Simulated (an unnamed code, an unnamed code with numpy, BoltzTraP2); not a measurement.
## SrGaSnH: |S| of holes against n = N_ionised, fitted and tested on a withheld row

System: SrGaSnH, 1 Sr, 1 Ga, 1 Sn and 1 H in the cell, space group P3m1. Cell as run: a = 4.373, b = 4.373, c = 4.934 Å, angles 90.0, 90.0, 120.0°, 4 atoms. From the study “SrGaSnH: polar coupling, polarons and model mobilities”.

Method: DFT LDA, scalar-relativistic, plane waves, PAW (unnamed code). Settings shared by all rows: cutoff 420 eV. The relaxation-time mobilities include in-scattering, computed again from the inputs after a first pass without it. The continuum model cannot tell whether a carrier traps itself on a few atoms, as holes do in many halides and oxides. Two models stand side by side: the polaron model dresses the carrier and counts polar modes alone, while the relaxation-time model keeps the bare mass and adds acoustic and impurity scattering, so their mobilities need not agree. Hellwarth's formula also reads low where kT is well under the phonon energy, by about 3kT/2ħω. These are closed-form models on parabolic, isotropic bands, good for trends.

Parabolic valleys; elastic rates added, polar scattering with in-scattering (Rode's ladder).

Results; the value marked ? is withheld:

| n = N_ionised (cm⁻³) | \|S\| of holes (μV/K) |
| --- | --- |
| 1.000e15 | 894 |
| 1.000e16 | 700 |
| 1.000e17 | ? |
| 1.000e18 | 337 |
| 1.000e19 | 167 |
| 1.000e20 | 55 |

**Question.** What |S| of holes should the row at n = N_ionised = 1.000e17 cm⁻³ hold? Fit a suitable law to the other rows.

**Law.** For a non-degenerate semiconductor the Seebeck coefficient moves by (k/e) ln 10 = 198 μV/K for each decade of carriers, a straight line in log10 n. Only rows with |S| over 200 μV/K (a picked bound, near the onset of degeneracy) and past any maximum of |S| are used. In symbols, S = c0 + c1 log10 n, with |S| of holes in μV/K.

**Fit.** Least squares on 3 rows: the means are 16.3333 for log10 n and 643.667 for the value; the sums about the means are Sxx = 4.66667 and Sxy = -863.667. So c1 = Sxy/Sxx = -185.07 and c0 = 643.667 − c1 × 16.3333 = 3666.5.

| n = N_ionised (cm⁻³) | log10 n | computed | fit | computed − fit |
| --- | --- | --- | --- | --- |
| 1.000e15 | 15 | 894 | 890.5 | 3.5 |
| 1.000e16 | 16 | 700 | 705.4 | -5.4 |
| 1.000e18 | 18 | 337 | 335.2 | 1.8 |

The slope is -185 μV/K a decade, 93 % of the non-degenerate 198.

**Prediction.** At n = N_ionised = 1.000e17 cm⁻³, log10 n = 17, so the law predicts 520.3 μV/K. The computed value is 514 μV/K, 6.3 below the prediction (1.2 % of it). The row lies between fitted rows, so this is an interpolation.

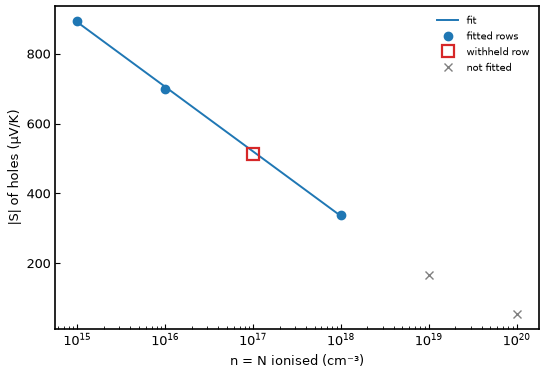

The rows, the fitted law and the withheld row.

Measured cost of this study's runs, whether or not they are used above (LDA, SrGaSnH, 4 atoms), all on 2 threads of Intel Xeon 6975P-C (Granite Rapids), shared host:

| program | run | k-mesh | cutoff | dense mesh | runs | wall time |
| --- | --- | --- | --- | --- | --- | --- |
| unnamed code | SCF | 6×6×4 | 420 eV | – | 1 | 2.3 s |
| unnamed code | cell relaxation | 9×9×8 | 420 eV | – | 3 | 9.5 to 40 s each |
| unnamed code | SCF | 9×9×8 | 420 eV | – | 1 | 4.2 s |
| unnamed code | SCF, dense-mesh levels and bands, from a saved state | 9×9×8 | 420 eV | 18×18×12 | 1 | 20 s |
| unnamed code | SCF and states at listed k-points, from a saved state | 9×9×8 | 420 eV | – | 3 | 5 to 12 s each |
| BoltzTraP2 | BoltzTraP2 interpolation and integration | – | – | 18×18×12 | 1 | 3.9 s |
| unnamed code | relaxation of atoms and states at listed k-points | 9×9×6 | 420 eV | – | 6 | 20 to 31 s each |
| unnamed code | SCF | 9×9×6 | 420 eV | – | 2 | 6.6 to 17 s each |
| unnamed code | DFPT phonons | 9×9×8 | 420 eV | – | 1 | 3.8 min |

[Hosts, paths, dates, database ids (printed as entryN), source tags and the programs' standing remarks are cut or masked in the printed files.]
